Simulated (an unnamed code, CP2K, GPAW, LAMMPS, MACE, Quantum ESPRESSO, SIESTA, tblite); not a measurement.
## Running aqueous Ca2+ and HSO4-, 2.3 mol of salt per kg of water at 360 K (85 atoms) with CP2K

How do the settings of CP2K change the result for aqueous Ca2+ and HSO4-, 2.3 mol of salt per kg of water at 360 K (85 atoms)? A plane-wave run serves as the yardstick.

Program: CP2K 2026.2. Level of theory: the method is named at each step. Results are calculated unless marked as measured.

### Step 1. The starting structure

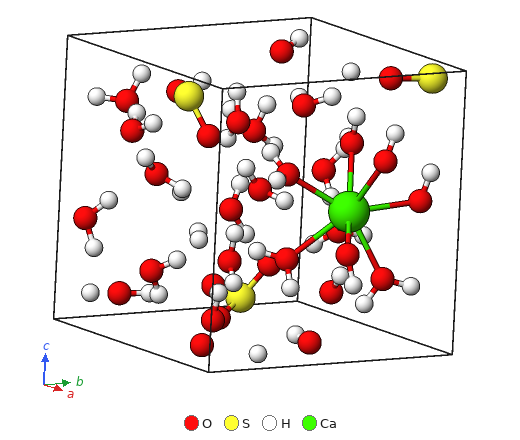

Start, viewed slightly off an axis; oxygen red, sulfur yellow, hydrogen white, calcium green. Bonds to atoms that aren't drawn are left out. Some periodic images of atoms are drawn too.

The cell holds 85 atoms: 32 O, 2 S, 50 H and 1 Ca. Its edges and angles: a = 9.346 Å, b = 9.346 Å, c = 9.346 Å, α = 90.0°, β = 90.0°, γ = 90.0°. 24 H2O, 1 Ca2+, 2 HSO4- placed at random, at 1.36 g/cm³; overlaps pushed apart, then 10 ps at 420 K with divalent ions of Li, Roberts, Chakravorty and Merz (J. Chem. Theory Comput. 9, 2733 (2013)); MMFF94 bonds, angles, torsions, charges and radii (Halgren, J. Comput. Chem. 17, 490 (1996)) in harmonic and 12-6 forms; SPC/E water (Berendsen, Grigera and Straatsma, J. Phys. Chem. 91, 6269 (1987)). Snapshot after 20 ps at 360 K and fixed volume.

The yardstick, on the same geometry:

| Item | Value |
| --- | --- |
| method | Kohn-Sham DFT, PBE, PAW, plane waves (unnamed code); cutoff 420 eV, Γ point, fermi-dirac smearing of 0.05 eV; PAW set soft_2 |
| r.m.s. force component | 0.6325 eV/Å |
| longest force | 2.187 eV/Å |
| pressure | -0.8208 GPa |
| gap (highest filled to lowest empty level) | 4.112 eV |
| SCF cycles | 9 |
| time | 6.2 s on 4 threads of Arm Neoverse V1, shared host |
| CPU time | 23 s |

### Step 2. PBE, DZVP-UZH, 600/50 Ry, diagonalisation

Method: Kohn-Sham DFT, PBE, GTH-PBE pseudopotentials, Gaussian and plane waves, DZVP-MOLOPT (UZH set), diagonalisation.

Input file input.inp:

```
&GLOBAL
  PROJECT cell
  RUN_TYPE ENERGY_FORCE
  PRINT_LEVEL LOW
&END GLOBAL
&FORCE_EVAL
  METHOD QS
  STRESS_TENSOR ANALYTICAL
  &DFT
    BASIS_SET_FILE_NAME BASIS_MOLOPT_UZH
    POTENTIAL_FILE_NAME POTENTIAL_UZH
    &MGRID
      CUTOFF 600
      REL_CUTOFF 50
      NGRIDS 5
    &END MGRID
    &QS
      EPS_DEFAULT 1.0E-12
    &END QS
    &SCF
      SCF_GUESS ATOMIC
      EPS_SCF 5.0E-06
      MAX_SCF 200
      ADDED_MOS 14
      &DIAGONALIZATION
        ALGORITHM STANDARD
      &END DIAGONALIZATION
      &SMEAR ON
        METHOD FERMI_DIRAC
        ELECTRONIC_TEMPERATURE [K] 580
      &END SMEAR
      &MIXING
        METHOD BROYDEN_MIXING
        ALPHA 0.3
        NBROYDEN 12
      &END MIXING
      &PRINT
        &RESTART OFF
        &END RESTART
      &END PRINT
    &END SCF
    &XC
      &XC_FUNCTIONAL PBE
      &END XC_FUNCTIONAL
    &END XC
    &PRINT
      &MULLIKEN ON
      &END MULLIKEN
      &HIRSHFELD ON
        SHAPE_FUNCTION DENSITY
      &END HIRSHFELD
      &MO ON
        EIGENVALUES T
        OCCUPATION_NUMBERS T
        MO_INDEX_RANGE 121 144
        &EACH
          QS_SCF 0
        &END EACH
        ADD_LAST NUMERIC
      &END MO
    &END PRINT
  &END DFT
  &SUBSYS
    &CELL
      A 9.34568 0.00000 0.00000
      B 0.00000 9.34568 0.00000
      C 0.00000 0.00000 9.34568
    &END CELL
    &COORD
      O 2.64053 6.55637 8.90157
      S 2.44474 5.56143 0.81765
      O 0.97653 5.44937 0.94569
      O 3.09716 6.18422 1.99269
      O 3.09501 4.34387 0.34878
      H 2.26278 7.45626 9.20821
      O 5.84413 0.56981 8.56831
      S 7.34113 0.01692 8.72251
      O 8.02373 0.41504 7.51439
      O 7.14197 7.88504 8.78447
      O 7.77028 0.71186 0.55700
      H 5.76498 1.52335 8.83419
      O 2.43436 8.53307 4.82303
      H 2.85314 9.03082 5.58255
      H 3.10127 8.42803 4.08528
      O 6.48758 4.52854 5.69853
      H 7.09216 3.73248 5.67264
      H 5.70956 4.33686 6.29684
      O 5.73666 7.42318 6.40768
      H 4.83835 7.86243 6.41665
      H 6.07095 7.32888 7.34542
      O 3.71902 0.25560 6.88814
      H 3.02445 0.84027 7.30729
      H 4.61368 0.46551 7.28253
      O 3.16968 4.56209 3.91612
      H 3.24463 5.12031 3.08978
      H 2.78613 5.11340 4.65705
      O 6.13778 4.87471 2.81520
      H 6.68160 4.71751 1.99091
      H 5.63498 4.04182 3.04669
      O 6.68356 2.32334 3.01230
      H 6.92655 2.31735 3.98229
      H 7.46299 2.00708 2.47147
      O 7.70430 7.58122 2.29193
      H 7.97570 8.51214 2.04745
      H 7.47991 7.07066 1.46185
      O 8.22158 2.35735 5.66694
      H 8.31607 1.71961 6.43132
      H 9.11671 2.74202 5.44124
      O 2.55595 8.97568 0.79999
      H 1.82091 0.18093 1.19531
      H 3.27183 8.83503 1.48391
      O 7.62869 8.93129 4.76218
      H 8.27392 0.06720 4.16911
      H 7.81766 9.16157 5.71675
      O 2.34446 5.83180 6.27777
      H 2.67791 6.06581 7.19103
      H 2.29820 6.65898 5.71778
      O 0.86074 1.92428 0.88840
      H 9.29362 1.89848 0.48084
      H 1.19550 2.86651 0.89690
      O 0.06617 0.98335 3.27379
      H 0.42224 1.14270 2.35306
      H 0.61055 1.49886 3.93556
      O 4.25789 3.96603 7.03720
      H 3.88677 4.10107 7.95598
[... 25 atom lines left out ...]
      O 1.31634 1.55428 7.33729
      H 1.36054 2.04278 8.20878
      H 0.62139 0.83737 7.39197
      Ca 7.10786 6.55385 4.46303
    &END COORD
    &KIND O
      BASIS_SET DZVP-MOLOPT-PBE-GTH-q6
      POTENTIAL GTH-PBE-q6
    &END KIND
    &KIND S
      BASIS_SET DZVP-MOLOPT-PBE-GTH-q6
      POTENTIAL GTH-PBE-q6
    &END KIND
    &KIND H
      BASIS_SET DZVP-MOLOPT-PBE-GTH-q1
      POTENTIAL GTH-PBE-q1
    &END KIND
    &KIND Ca
      BASIS_SET DZVP-MOLOPT-PBE-GTH-q10
      POTENTIAL GTH-PBE-q10
    &END KIND
  &END SUBSYS
  &PRINT
    &FORCES ON
    &END FORCES
    &STRESS_TENSOR ON
    &END STRESS_TENSOR
  &END PRINT
&END FORCE_EVAL
```

Command:

```sh
$ OMP_NUM_THREADS=1 mpirun -np 4 cp2k.psmp -i input.inp > output.txt
```

Numbers of over 12 decimals in the logs are rounded to 6 here.

What it wrote:

```text
CP2K| version string:                                       CP2K version 2026.2
 CP2K| Input file name                                                 input.inp
 GLOBAL| Basis set file name                                    BASIS_MOLOPT_UZH
 GLOBAL| Potential file name                                       POTENTIAL_UZH
 GLOBAL| Run type                                                   ENERGY_FORCE
 GLOBAL| Total number of message passing processes                             4
 GLOBAL| Number of threads for this process                                    1
 TOTAL NUMBERS AND MAXIMUM NUMBERS
  Total number of            - Atomic kinds:                                   4
                             - Atoms:                                         85
                             - Shell sets:                                    85
                             - Shells:                                       326
                             - Primitive Cartesian functions:                424
                             - Cartesian basis functions:                    741
                             - Spherical basis functions:                    706
  Maximum angular momentum of- Orbital basis functions:                        2
                             - Local part of the GTH pseudopotential:          2
                             - Non-local part of the GTH pseudopotential:      3
 SCF PARAMETERS         Density guess:                                    ATOMIC
                        max_scf:                                             200
                        eps_scf:                                        5.00E-06
                        added MOs                                        14    0
                        Mixing method:                            BROYDEN_MIXING
                                                charge density mixing in g-space
                        Smear method:                                FERMI_DIRAC
                        Electronic temperature [K]:                        580.0
                        Electronic temperature [a.u.]:                  1.84E-03
                        Accuracy threshold:                             1.00E-10
 Extrapolation method: initial_guess
 Number of electrons:                                                        264
 Number of occupied orbitals:                                                132
 Number of molecular orbitals:                                               146
 Number of orbital functions:                                                706
 Number of independent orbital functions:                                    706
 SCF WAVEFUNCTION OPTIMIZATION
  Step     Update method      Convergence         Total energy    Change
     1 NoMix/Diag. 0.30E+00     1.00239236      -598.4225660925 -5.98E+02
     2 Broy./Diag. 0.30E+00     0.43732146      -552.3581616696  4.61E+01
     3 Broy./Diag. 0.30E+00     0.15144184      -589.7664136186 -3.74E+01
     4 Broy./Diag. 0.30E+00     0.04272276      -599.8172965142 -1.01E+01
[...]
15 Broy./Diag. 0.30E+00     0.00000595      -600.2054782770  6.43E-05
    16 Broy./Diag. 0.30E+00     0.00000270      -600.2055360168 -5.77E-05
  *** SCF run converged in    16 steps ***
  Electronic density on regular grids:       -264.0000000000        0.0000000000
  Core density on regular grids:              263.9999999999       -0.0000000001
  Total charge density on r-space grids:       -0.0000000001
  Total charge density g-space grids:          -0.0000000001
  Overlap energy of the core charge distribution:               1.45258e-06
  Self energy of the core charge distribution:              -1525.413319
  Core Hamiltonian energy:                                    436.117027
  Hartree energy:                                             629.660017
  Exchange-correlation energy:                               -140.569262
  Electronic entropic energy:                                  -0.000000
  Fermi energy:                                                 0.049770
  Total energy:                                              -600.205536
  Total energy (extrapolated to T->0):                       -600.205536
 MO| EIGENVALUES AND OCCUPATION NUMBERS
 MO|
 MO|  Index      Eigenvalue [a.u.]        Eigenvalue [eV]             Occupation
 MO|    121              -0.082286              -2.239126               2.000000
 MO|    122              -0.078423              -2.134004               2.000000
 MO|    123              -0.076693              -2.086935               2.000000
[...]
MO|    143               0.223770               6.089102               0.000000
 MO|    144               0.226811               6.171844               0.000000
 MO| Sum:                                                             264.000000
 MO| E(Fermi):            0.049770 a.u.          1.354299 eV
 MO| Band gap:            0.155497 a.u.          4.231286 eV
 !-----------------------------------------------------------------------------!
                     Mulliken Population Analysis
 #  Atom  Element  Kind  Atomic population                           Net charge
       1     O        1          6.423780                             -0.423780
       2     S        2          5.367579                              0.632421
       3     O        1          6.454202                             -0.454202
[...]
84     H        3          0.699066                              0.300934
      85     Ca       4          8.506168                              1.493832
 # Total charge                            264.000000                 -0.000000
 !-----------------------------------------------------------------------------!
 !-----------------------------------------------------------------------------!
                           Hirshfeld Charges
  #Atom  Element  Kind  Ref Charge     Population                    Net charge
      1       O      1       6.000          6.161                        -0.161
      2       S      2       6.000          5.503                         0.497
      3       O      1       6.000          6.236                        -0.236
[...]
84       H      3       1.000          0.863                         0.137
     85       Ca     4      10.000          9.591                         0.409
  Total Charge                                                           -0.000
 !-----------------------------------------------------------------------------!
 ENERGY| Total FORCE_EVAL ( QS ) energy [hartree]           -600.205567
 FORCES| Atomic forces [hartree/bohr]
 FORCES|   Atom     x               y               z               |f|
 FORCES|      1  1.96363636E-03  1.39877620E-02  6.86565735E-03   1.57051139E-02
 FORCES|      2 -2.32139464E-02  2.83713055E-02  1.06239157E-03   3.66735185E-02
 FORCES|      3 -6.65632235E-04 -8.96428510E-03  3.96567348E-03   9.82486844E-03
[...]
FORCES|     84  1.07450894E-02  1.60088403E-02  8.96350568E-03   2.12622753E-02
 FORCES|     85 -4.86611428E-03 -1.77707361E-04  5.86185066E-04   4.90451435E-03
 FORCES| Sum     4.85066432E-03 -3.75541764E-04 -4.24797483E-03
 FORCES| Total atomic force                                       6.45873565E-03
 STRESS| Analytical stress tensor [bar]
 STRESS|                        x                   y                   z
 STRESS|      x       -8.48351716558E+02   8.34477805329E+02  -1.29813312500E+03
 STRESS|      y        8.34477805329E+02   1.25834102418E+04  -2.78402612439E+03
 STRESS|      z       -1.29813312500E+03  -2.78402612439E+03   2.30574659025E+03
 STRESS| 1/3 Trace                                             4.68026837183E+03
```

Banners, paths, timers and routine set-up lines are dropped from the logs unmarked, and long logs keep their key lines alone; longer cuts are marked.

Compared with the plane-wave run:

- r.m.s. force component: 0.5877 eV/Å
- r.m.s. difference of force components: 151 meV/Å
- longest difference of force vectors: 726.2 meV/Å
- force difference over r.m.s. force: 23.88 %
- slope of forces against the reference's: 0.9031
- correlation of force components: 0.972
- gap (highest filled to lowest empty level): 4.231 eV
- gap difference: 0.1192 eV
- pressure: 0.468 GPa
- pressure difference: 1.289 GPa

Length of the force difference by element (eV/Å):

| element | atoms | mean | most |
| --- | --- | --- | --- |
| Ca | 1 | 0.049 | 0.049 |
| H | 50 | 0.19 | 0.24 |
| O | 32 | 0.31 | 0.73 |
| S | 2 | 0.12 | 0.14 |

Levels nearest the highest filled one (eV from it): -0.96, -0.85, -0.80, -0.80, -0.76, -0.58, -0.44, -0.36, -0.30, -0.22, -0.08, 0.00, 4.23, 6.00, 6.21, 6.35, 6.46, 6.53, 6.60, 6.62, 6.90, 7.20, 7.37, 7.46.

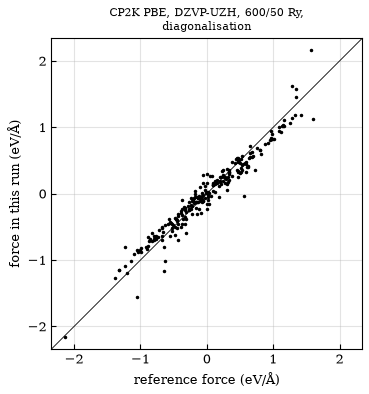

Force components against those of the reference; the line marks equality.

The surroundings of O11, which bears the longest force, nearest first, numbered as they follow in the input and with coordinates relative to it.

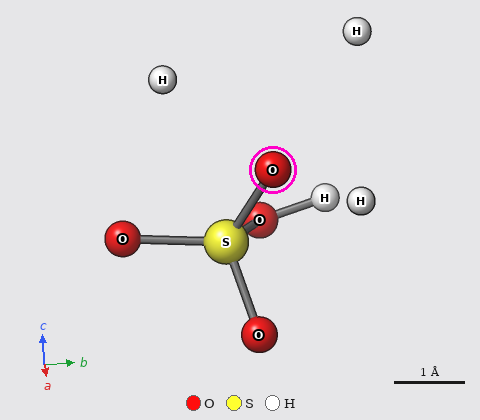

The atoms of the table, within 2.5 Å (arrows a, b, c point along x, y, z); some may hide others; the central atom is ringed.

| atom | x | y | z | distance (Å) | bonds | Hirshfeld charge (e) | Fx | Fy | Fz (eV/Å) |
| --- | --- | --- | --- | --- | --- | --- | --- | --- | --- |
| O11 | 0.00 | 0.00 | 0.00 | 0.00 | 1 | -0.21 | 1.58 | 0.28 | 2.17 |
| S8 | -0.43 | -0.69 | -1.18 | 1.44 | 4 | 0.51 | -2.16 | -0.46 | -0.23 |
| H50 | 1.52 | 1.19 | -0.08 | 1.93 | 1 | 0.12 | 0.40 | 0.51 | 0.17 |
| H35 | 0.21 | -1.55 | 1.49 | 2.16 | 1 | 0.13 | -0.39 | -1.14 | -0.02 |
| H33 | -0.31 | 1.30 | 1.91 | 2.33 | 1 | 0.14 | -0.38 | 0.19 | 1.03 |
| O7 | -1.93 | -0.14 | -1.33 | 2.35 | 2 | -0.16 | -1.02 | -0.38 | -0.63 |
| H12 | -2.01 | 0.81 | -1.07 | 2.41 | 1 | 0.14 | 0.13 | 0.27 | 0.57 |
| O9 | 0.25 | -0.30 | -2.39 | 2.42 | 1 | -0.19 | 1.62 | -0.07 | -1.56 |
| O10 | -0.63 | -2.17 | -1.12 | 2.52 | 1 | -0.19 | 0.43 | 1.13 | -0.06 |

Forces lie 24 % from the reference's.

### Step 3. PBE, DZVP-MOLOPT-SR, 600/50 Ry, TRS4 filter 1e-07, SCF 1e-07

Method: Kohn-Sham DFT, PBE, GTH-PBE pseudopotentials, Gaussian and plane waves, DZVP-MOLOPT-SR-GTH, linear-scaling purification of the density matrix.

Input file input.inp:

```
&GLOBAL
  PROJECT cell
  RUN_TYPE ENERGY_FORCE
  PRINT_LEVEL LOW
&END GLOBAL
&FORCE_EVAL
  METHOD QS
  STRESS_TENSOR ANALYTICAL
  &DFT
    BASIS_SET_FILE_NAME BASIS_MOLOPT
    POTENTIAL_FILE_NAME GTH_POTENTIALS
    &MGRID
      CUTOFF 600
      REL_CUTOFF 50
      NGRIDS 5
    &END MGRID
    &QS
      EPS_DEFAULT 1.0E-10
      LS_SCF T
    &END QS
    &LS_SCF
      PURIFICATION_METHOD TRS4
      EPS_FILTER 1.0E-07
      EPS_SCF 1.0E-07
      MAX_SCF 60
      S_PRECONDITIONER ATOMIC
      MIXING_FRACTION 0.45
      REPORT_ALL_SPARSITIES F
    &END LS_SCF
    &XC
      &XC_FUNCTIONAL PBE
      &END XC_FUNCTIONAL
    &END XC
    &PRINT
      &MULLIKEN ON
      &END MULLIKEN
    &END PRINT
  &END DFT
  &SUBSYS
    &CELL
      A 9.34568 0.00000 0.00000
      B 0.00000 9.34568 0.00000
      C 0.00000 0.00000 9.34568
    &END CELL
    &TOPOLOGY
      COORD_FILE_NAME structure.xyz
      COORD_FILE_FORMAT XYZ
    &END TOPOLOGY
    &KIND O
      BASIS_SET DZVP-MOLOPT-SR-GTH-q6
      POTENTIAL GTH-PBE-q6
    &END KIND
    &KIND S
      BASIS_SET DZVP-MOLOPT-SR-GTH-q6
      POTENTIAL GTH-PBE-q6
    &END KIND
    &KIND H
      BASIS_SET DZVP-MOLOPT-SR-GTH-q1
      POTENTIAL GTH-PBE-q1
    &END KIND
    &KIND Ca
      BASIS_SET DZVP-MOLOPT-SR-GTH-q10
      POTENTIAL GTH-PBE-q10
    &END KIND
  &END SUBSYS
  &PRINT
    &FORCES ON
    &END FORCES
    &STRESS_TENSOR ON
    &END STRESS_TENSOR
  &END PRINT
&END FORCE_EVAL
```

Input file structure.xyz:

```xyz
85

O 2.64053 6.55637 8.90157
S 2.44474 5.56143 0.81765
O 0.97653 5.44937 0.94569
O 3.09716 6.18422 1.99269
O 3.09501 4.34387 0.34878
H 2.26278 7.45626 9.20821
O 5.84413 0.56981 8.56831
S 7.34113 0.01692 8.72251
O 8.02373 0.41504 7.51439
O 7.14197 7.88504 8.78447
O 7.77028 0.71186 0.55700
H 5.76498 1.52335 8.83419
O 2.43436 8.53307 4.82303
H 2.85314 9.03082 5.58255
H 3.10127 8.42803 4.08528
O 6.48758 4.52854 5.69853
H 7.09216 3.73248 5.67264
H 5.70956 4.33686 6.29684
O 5.73666 7.42318 6.40768
H 4.83835 7.86243 6.41665
[... 61 atom lines left out ...]
O 1.31634 1.55428 7.33729
H 1.36054 2.04278 8.20878
H 0.62139 0.83737 7.39197
Ca 7.10786 6.55385 4.46303
```

Command:

```sh
$ OMP_NUM_THREADS=2 cp2k.psmp -i input.inp > output.txt
```

What it wrote:

```text
CP2K| version string:                                       CP2K version 2026.2
 CP2K| Input file name                                                 input.inp
 GLOBAL| Basis set file name                                        BASIS_MOLOPT
 GLOBAL| Potential file name                                      GTH_POTENTIALS
 GLOBAL| Run type                                                   ENERGY_FORCE
 GLOBAL| Total number of message passing processes                             1
 GLOBAL| Number of threads for this process                                    2
 TOTAL NUMBERS AND MAXIMUM NUMBERS
  Total number of            - Atomic kinds:                                   4
                             - Atoms:                                         85
[... lines left out ...]
 Re-scaling the density matrix to get the right number of electrons
[... lines left out ...]
 SCF run converged in     9 steps.
 !-----------------------------------------------------------------------------!
                     Mulliken Population Analysis
 #  Atom  Element  Kind  Atomic population                           Net charge
       1     O        1          6.341530                             -0.341530
       2     S        2          5.126608                              0.873392
       3     O        1          6.453460                             -0.453460
[...]
84     H        3          0.844563                              0.155437
      85     Ca       4          8.645056                              1.354944
 # Total charge                            264.000021                 -0.000021
 !-----------------------------------------------------------------------------!
 ENERGY| Total FORCE_EVAL ( QS ) energy [hartree]           -600.295523
 FORCES| Atomic forces [hartree/bohr]
 FORCES|   Atom     x               y               z               |f|
 FORCES|      1  4.02961984E-04  1.52965875E-02  8.91038742E-03   1.77071447E-02
 FORCES|      2 -2.16514306E-02  2.65638715E-02  4.26261790E-04   3.42725169E-02
 FORCES|      3  1.66883756E-03 -8.94383334E-03  4.12255847E-03   9.98862663E-03
[...]
FORCES|     84  1.21281590E-02  1.83750756E-02  8.54602344E-03   2.36171582E-02
 FORCES|     85 -5.30882934E-03 -2.05651271E-04  4.98348864E-04   5.33613277E-03
 FORCES| Sum     4.78199809E-03 -5.30383922E-04 -4.10513474E-03
 FORCES| Total atomic force                                       6.32462995E-03
 STRESS| Analytical stress tensor [bar]
 STRESS|                        x                   y                   z
 STRESS|      x       -8.63155129811E+03   5.16070440040E+02  -1.30875268575E+03
 STRESS|      y        5.16070440040E+02   5.05132401419E+03  -3.13396728092E+03
 STRESS|      z       -1.30875268575E+03  -3.13396728092E+03  -6.76619859157E+03
 STRESS| 1/3 Trace                                            -3.44880862516E+03
```

Numbers from this run, and their distance from the reference:

| Item | Value |
| --- | --- |
| r.m.s. force component | 0.6322 eV/Å |
| r.m.s. difference of force components | 87.96 meV/Å |
| longest difference of force vectors | 592.3 meV/Å |
| force difference over r.m.s. force | 13.91 % |
| slope of forces against the reference's | 0.9898 |
| correlation of force components | 0.9903 |
| pressure | -0.3449 GPa |
| pressure difference | 0.4759 GPa |
| energy less the same-level run's | 0.0058 meV/atom |
| r.m.s. force difference from the same-level run | 15.48 meV/Å |

Against the first run (24 %), the force difference from the reference is 14 % (9 SCF steps against 16).

[end of part 1 of 3]

[Also dropped from logs without a mark: logging warnings of Python, and SIESTA's first energy breakdown and zero terms.]

[Logs are printed without paths, hosts, clocks, repeated set-up lines and the standing remarks that a program may print on its own settings, such as how far it seeks lower states.]

[Hosts, paths, dates, database ids (printed as entryN), source tags and the programs' standing remarks are cut or masked in the printed files.]

[The MMFF94 radii named for the starting cell were scaled by 0.96; in molecules described by MMFF94, hydrogen bound to N, O or S took a small fixed 12-6 site in their place.]

[This study's Quantum ESPRESSO runs used version 7.5.]
